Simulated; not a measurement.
# F_i (8-fold void) (+1) in a 54-atom cell of KF (Fm-3m), part 2 of 2

How does the lattice of KF (Fm-3m) respond to F_i (8-fold void) at charge +1, and which states lie at the filling edge? The model is a cell of 54 host atoms with 1 F put in.

Plane-wave PAW DFT, PBEsol; relaxation and single points of a defect supercell at fixed charge in a uniform background.

So far: The structure; Relaxing the atoms, PBEsol.

## Step 3: Levels and charges at this geometry

Level of this step: plane-wave PAW DFT, PBEsol; single point of a charged defect supercell on the structure relaxed with PBEsol; PAW set soft_1.

Defect states can disperse in a cell of this size, so the energy is taken again at a 2×2×2 shifted mesh, on the relaxed structure. This run also reports how far each state near the gap is spread, and the spin density at the nuclei.

The sampling is now a 2×2×2 shifted mesh.

qp1_M2.point/input.yaml

```yaml
crystal:
  checkpoint: "../qp1_M2.relax.run"
  host: checkpoint
total_charge: 1
basis:
  ecutwfc: 420
  xc_grid: 2
hamiltonian:
  xc: pbesol
  pseudopotentials: { kind: paw, paw: { folder: soft_1 }, xc_functional: pbe }
kpoints:
  mp_grid: { grid: [2, 2, 2], shift: [0.5, 0.5, 0.5] }
magnetization:
  spin_polarized: true
  initial_magnetization: 2
  spin_locking: { lock_magnetization: hard }
scf:
  occupations: { method: fermi_dirac, width: 0.01 }
  max_iter: 80
output:
  forces: true
  eigenvalues: true
  charged_corrections:
    epsilon: 2.02
    static_epsilon: 6.21
    defect_position: [0.75, 0.75, 0.083333]
  eigenstates: { localisation: true }
  populations: true
  efg: {}
checkpoint:
  read: "../qp1_M2.relax.run"
  write: "../qp1_M2.point.run"
  compress: false
  write_wavefunctions: false
  write_every: 100000
```

Run with:

```
$ dft run input.yaml --threads 4 --pin off --max-ram 7536MiB --backend cpu --events-out ev --progress --plain --runs-dir out
```

Numbers of over 12 decimals in the logs are rounded to 6 here.

Output:

```text
[...]
crystal.checkpoint: the structure is that of <dir>, a `relax` run, at its step 8: its result, under pbesol at a charge of 1 e; 55 atoms read, 0 with a starting moment; crystal.structure_sha256 for this input is
[...]
Crystal: 55 atoms, lattice volume = 1009.949 Å³
Basis set: ecut = 420 eV, 19795 PW (Γ), exchange–correlation on 160×160×160 points (8 copies of the dense FFT grid, shifted against one another)
Bands: 275, of which v1, the nominal top of the filled ones, is band 219 counted from 1 (218 counted from 0)
Symmetry: 1 space group operations
[...]
k-points: 4 of 8 (time reversal used)
[...]
Stability of the state it starts from, as read at its close in the collinear treatment: not read negative (Ritz values of 1 − χ₀K, real part plus size of imaginary part, from 0.77 to 1.1, by its mixing steps under no symmetry); [...]
Starting moments: Σ|m| = 2 μB on 55 of 55 sites; this step starts from the density that it was given
[...]
iter 1 solved again at ethr=1.50e-5 eV; its pass at ethr=3.10e-3 eV (dr2=6.57e-2 eV) is discarded
SCF iter   1: F=—  HF=-63414.608611 eV  |F-HF|=—  |Δ(HF+E_count)|=         —  Δρ=2.81e-3 (↑1.71e-5 ↓2.81e-3)  dr2=6.46e-2  dr2_m=1.82e-2  M=2.000 μB ∫|m|=2.125 μB  β_m=0.30  ethr=1.50e-5  ⟨swp⟩=11.4  Hψ=15619  notcnv=0  defer=17
[...]
spin=Collinear: Kerker preconditioning applied to the charge; magnetization (m = ρ↑ − ρ↓) channel mixes plain (no charge-response kernel on spin).
SCF iter   2: F=—  HF=-63414.611986 eV  |F-HF|=—  |Δ(HF+E_count)|=   3.37e-3  Δρ=4.02e-3 (↑3.70e-4 ↓4.02e-3)  dr2=1.86e-1  dr2_m=3.40e-2  M=2.000 μB ∫|m|=2.126 μB  β_m=0.16  ethr=1.48e-5  ⟨swp⟩=2.0  Hψ=3509  notcnv=0  defer=250  recentre
[...]
SCF iter  21: F=-63414.607904 eV  HF=-63414.607904 eV  |F-HF|=5.09e-10  |Δ(HF+E_count)|=   1.50e-9  Δρ=5.83e-7 (↑1.70e-7 ↓5.83e-7)  dr2=3.26e-9  dr2_m=7.67e-10  M=2.000 μB ∫|m|=2.119 μB  ethr=1.28e-11  ⟨swp⟩=1.0  Hψ=4029  notcnv=0
SCF 1 converged in 21 iterations: F = -63414.607904 eV  dr2 = 3.26e-9
[...]
SCF converged after 21 iterations
[...]
Magnetization: 2.0000 μB (220.0000 up, 218.0000 down)
Absolute magnetization: 2.1199 μB (∫|ρ↑−ρ↓|, with the PAW one-centre terms)
[...]
Per-site moments (μB) at R_I (Å): [(0.000467625, 1.082837), (0.035199, 1.092782), (0.000133815, 1.092782), [... 52 left out ...]
Free energy (F): -63414.607904 eV
[...]
Internal energy: -63414.592916 eV  (E = F + TS)
E sigma→0 (E₀):  -63414.600410 eV
Entropy (-TS):   -0.014989 eV (-0.273 meV/atom)
Fermi energy:    1.480346 (↑ 4.716369, ↓ 1.480346) eV
[...]
--- Forces (eV/Å), atoms counted from 1 ---
  atom   1  K     -0.00276338    -0.00249055    -0.01093526
  atom   2  F     -0.00559589    -0.00767045     0.00505277
  [... 10 atoms left out ...]
  atom  13  K      0.00235007    -0.00080405    -0.00643876
  [... 18 atoms left out ...]
  atom  32  F     -0.00009211    -0.00115010     0.00511647
  [... 4 atoms left out ...]
  atom  37  K     -0.00078422     0.00121092    -0.00760410
  [... 6 atoms left out ...]
  atom  44  F     -0.00332259     0.00012989     0.00090237
  atom  45  K     -0.00223143     0.00134100    -0.00131373
  [... 3 atoms left out ...]
  atom  49  K      0.00058055     0.00142612     0.01085591
  atom  50  F      0.00706241     0.00855897     0.00622810
  atom  51  K     -0.00384463    -0.00388968     0.01559887
  [... 2 atoms left out ...]
  atom  54  F      0.00033584    -0.00211208     0.00175366
  atom  55  F      0.00069347    -0.00378419    -0.01447701
  max |Σ_I F_I| component: 1.90e-6 eV/Å
--- PAW observables at the nuclei: V_zz in 10²¹ V/m², potentials from the cell's mean, atoms counted from 1 ---
  [... 24 lines on atoms farther from the defect left out ...]
  atom  13  K  V_zz =    -1.026880   η = 0.0480   by run symmetry: allowed
            electrostatic potential = -2064.441253 V   contact ρ = 34984.363927 e/Å³   contact ρ_s (e/Å³): all electrons -0.050078, valence -0.049582
  [... 36 lines on atoms farther from the defect left out ...]
  atom  32  F  V_zz =   +13.407232   η = 0.0304   by run symmetry: allowed
[...]
atom  37  K  V_zz =    -0.945308   η = 0.0718   by run symmetry: allowed
[...]
atom  44  F  V_zz =   +14.539600   η = 0.0352   by run symmetry: allowed
[...]
atom  45  K  V_zz =    +0.261983   η = 0.4937   by run symmetry: allowed
[...]
atom  49  K  V_zz =    -1.757312   η = 0.1462   by run symmetry: allowed
[...]
atom  50  F  V_zz =    +4.891997   η = 0.0448   by run symmetry: allowed
[...]
atom  51  K  V_zz =    -1.744979   η = 0.1381   by run symmetry: allowed
[...]
atom  54  F  V_zz =    +4.950482   η = 0.0321   by run symmetry: allowed
[...]
atom  55  F  V_zz =   +21.275651   η = 0.3857   by run symmetry: allowed
[...]
--- Charged-cell corrections in eV (Makov–Payne, q = +1.000 e, ε = 2.020 of the electrons, 6.210 with the ions) ---
[...]
E_corr1          = +1.026070  (monopole, q²α_M/2εL)
  F Makov-Payne    = n/a  (the rows are of the electrons' constant alone; dft place-levels tells what screens the charge)
[...]
--- Band table (eV; the first three rows and the last of 8) ---
[...]
[... further k-points left out ...]
--- Löwdin populations: 55 sites ---
  site symbol       q [e]    m [muB]
     0      K      8.1389    -0.0002
     1      F      7.7468     0.0362
  [... 10 atoms left out ...]
    12      K      8.1413    -0.0017
  [... 18 atoms left out ...]
    31      F      7.5453     0.3099
  [... 4 atoms left out ...]
    36      K      8.1415    -0.0016
  [... 6 atoms left out ...]
    43      F      7.5279     0.3322
    44      K      8.1387    -0.0003
  [... 3 atoms left out ...]
    48      K      8.1350    -0.0018
    49      F      7.6845     0.1224
    50      K      8.1350    -0.0018
  [... 2 atoms left out ...]
    53      F      7.6843     0.1226
    54      F      7.3509     0.5547
  spilling = 0.004804 (of n_electrons = 438.000000)
```

Elapsed: 4.2 min, on 4 threads of Arm Neoverse V1, shared host; peak memory 5.3 GiB; 16 min of CPU time.

Reading the cycles: dr2 is the Hartree energy of the density residual (eV), the measure of convergence; HF is the Harris–Foulkes estimate of the energy, which meets the free energy F at convergence.

Under PBEsol at a 2×2×2 shifted mesh the largest force component on this structure is 0.02 eV/Å.

From eigenstates.tsv, first k-point; energies on the run's zero. The participation number counts the atoms that a state is spread over, of 55; bands count from 0.

| spin | band | energy (eV) | occupation | participation | largest share on | share |
| --- | --- | --- | --- | --- | --- | --- |
| down | 213 | 1.435 | 0.99 | 23.6 | F30 | 0.07 |
| down | 214 | 1.440 | 0.98 | 22.4 | F30 | 0.09 |
| down | 215 | 1.442 | 0.98 | 16.8 | F52 | 0.10 |
| down | 216 | 1.468 | 0.78 | 21.0 | F30 | 0.09 |
| down | 217 | 1.472 | 0.69 | 16.7 | F30 | 0.09 |
| down | 218 | 1.486 | 0.36 | 12.4 | F54 | 0.18 |
| down | 219 | 2.333 | 0.00 | 3.0 | F55 | 0.44 |
| down | 220 | 8.000 | 0.00 | 54.4 | F30 | 0.02 |
| down | 221 | 9.320 | 0.00 | 54.0 | F30 | 0.02 |
| down | 222 | 9.922 | 0.00 | 48.2 | K51 | 0.04 |
| down | 223 | 9.939 | 0.00 | 49.0 | K33 | 0.03 |
| up | 214 | 1.388 | 1.00 | 18.7 | F2 | 0.09 |
| up | 215 | 1.391 | 1.00 | 16.7 | F52 | 0.11 |
| up | 216 | 1.399 | 1.00 | 13.9 | F24 | 0.10 |
| up | 217 | 1.406 | 1.00 | 15.9 | F30 | 0.13 |
| up | 218 | 1.421 | 1.00 | 16.5 | F30 | 0.08 |
| up | 219 | 1.426 | 1.00 | 19.2 | F30 | 0.09 |
| up | 220 | 7.993 | 0.00 | 54.4 | F30 | 0.02 |
| up | 221 | 9.309 | 0.00 | 54.0 | F30 | 0.02 |
| up | 222 | 9.909 | 0.00 | 48.1 | K51 | 0.04 |
| up | 223 | 9.921 | 0.00 | 48.6 | F44 | 0.03 |
| up | 224 | 9.943 | 0.00 | 50.4 | F30 | 0.04 |

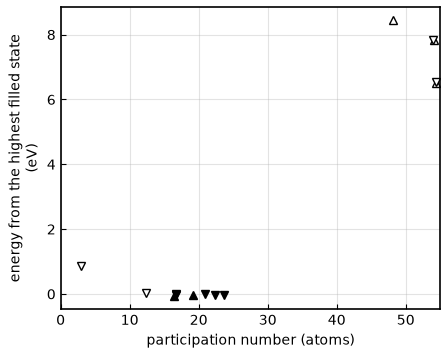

States next to the filling edge at the first k-point: energy against spread. Filled marks are occupied, open marks empty; triangles up and down are the spins.

Löwdin populations of the atoms near the centre, and their excess over far atoms of the same element, which can also hold differences between inequivalent host sites (the log counts sites from 0):

| atom | distance from the centre (Å) | electrons | excess |
| --- | --- | --- | --- |
| F55 | 0.59 | 7.351 | -0.404 |
| K37 | 2.27 | 8.141 | 0.002 |
| K13 | 2.28 | 8.141 | 0.002 |
| F32 | 2.41 | 7.545 | -0.209 |
| F44 | 2.42 | 7.528 | -0.227 |
| F50 | 2.44 | 7.685 | -0.070 |
| F54 | 2.45 | 7.684 | -0.070 |
| K49 | 2.64 | 8.135 | -0.005 |

The largest moments in the atoms' spheres: F55 0.54, F44 0.32, F32 0.30, F54 0.12, F50 0.12, F52 0.04 μB.

Isotropic hyperfine couplings from the contact spin densities (Fermi contact term with core polarisation, no dipolar part), the largest:

| atom | isotope | distance from the centre (Å) | contact spin density (e/Å³) | A (MHz) |
| --- | --- | --- | --- | --- |
| F44 | 19F | 2.42 | 0.339 | 105.7 |
| F32 | 19F | 2.41 | 0.286 | 89.1 |
| F55 | 19F | 0.59 | 0.119 | 37.1 |
| F50 | 19F | 2.44 | 0.0161 | 5.0 |
| F54 | 19F | 2.45 | 0.0159 | 5.0 |
| F2 | 19F | 5.78 | 0.00567 | 1.8 |
| F52 | 19F | 5.78 | 0.00541 | 1.7 |
| F16 | 19F | 5.76 | 0.00451 | 1.4 |
| F40 | 19F | 5.75 | 0.00443 | 1.4 |
| F4 | 19F | 6.89 | 0.00429 | 1.3 |

From the caveats of place-levels on the PBEsol run of this state at a 2×2×2 shifted mesh, each cut to its opening words:

- charge +1 (2 μB): it parts from the run at its places by a charge that spreads by about 2.6 Å along one vector (1.6 Å or more is wide), by its potential at epsilon 2.02, taken [...]
- charge +1 (2 μB): its displacements don't fall off away from the defect: farther atoms stand 0.021 Å off the host's places

## Step 4: What came out

```json
{
  "charge": "+1",
  "total moment": "2.00 μB, locked in the input",
  "energy over the lowest state of this charge, uncorrected": "0.16 eV",
  "energy gained in the first finished relaxation of this state as set up": "0.80 eV, from the start as set up",
  "largest displacement from the places given at the start": "0.58 Å",
  "neighbours of F55": "F 2.13, F 2.17, K 2.38, K 2.38, K 2.65, K 2.68 Å",
  "states at the filling edge": "filled in part",
  "largest moment in an atom's sphere": "0.54 μB on F55"
}
```

In words: At charge +1 the cell relaxes by 0.80 eV from its start (a figure that depends in part on that start) in its first finished relaxation; after the last one (PBEsol) atoms stand up to 0.58 Å from the places given at the start. place-levels (PBEsol) holds charge +1 at 0 μB (lowest) and 2 μB (0.02 eV over the lowest), and puts (+1/0) at -0.21 eV above the valence top, with a gap of 6.15 eV. Another run of this charge, with another spin or start, lies 0.16 eV lower under PBEsol at a 2×2×2 shifted mesh, a margin that sampling or further relaxation can turn. The energy fell by 0.805 eV from the randomly displaced start; against the sites as typed, F55 ends farthest off, by 0.58 Å, once the mean shift is taken out. Under PBEsol at a 2×2×2 shifted mesh, some levels at the filling edge are filled in part, under a smearing of 0.01 eV. Keep in mind: PBEsol makes the gap too small and tends to spread out bound carriers.

[Logs are printed without paths, hosts, clocks, repeated set-up lines and the standing remarks that a program may print on its own settings, such as how far it seeks lower states.]

[Hosts, paths, dates, database ids (printed as entryN), source tags and the programs' standing remarks are cut or masked in the printed files.]

[A defect's name tells the site on which it was built; relaxed atoms can leave that site.]

[For some hosts the program warned that the k-mesh of the response run may be too coarse for force constants and the static dielectric constant; such warnings are not shown here.]
